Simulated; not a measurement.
# LiPb: crystal structure

LiPb (space group Pm3̄m, No. 221); a = 3.543 Å. This is the relaxed structure, by r²SCAN.

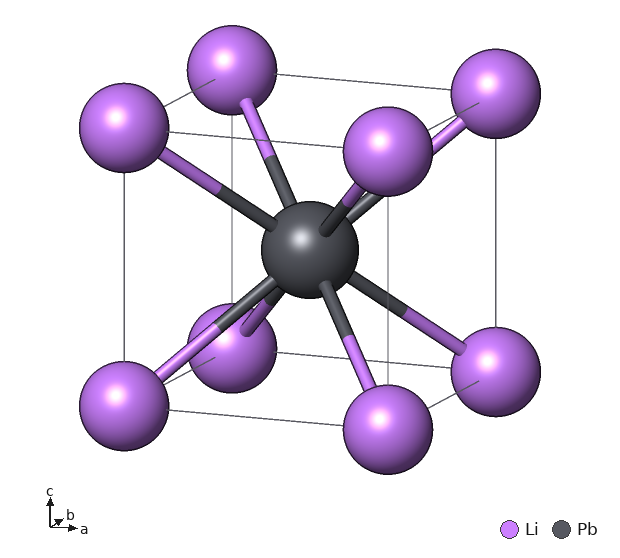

Thin lines mark the conventional cell.

Around each Li lie eight Pb, at the corners of a regular cube, 3.07 Å away. Around each Pb lie eight Li and six Pb, eight at 3.07 Å and six at 3.54 Å.

With 1 formula unit in a cell of 44.5 Å³ the density is 7.99 g/cm³. Whether LiPb takes this structure at room conditions isn't tested here.

The run (cell relaxation, r2SCAN, LiPb, 2 atoms, k-mesh 11×11×11, cutoff 500 eV) took 16 s on 1 thread of Intel Xeon 6975P-C (Granite Rapids), shared host.
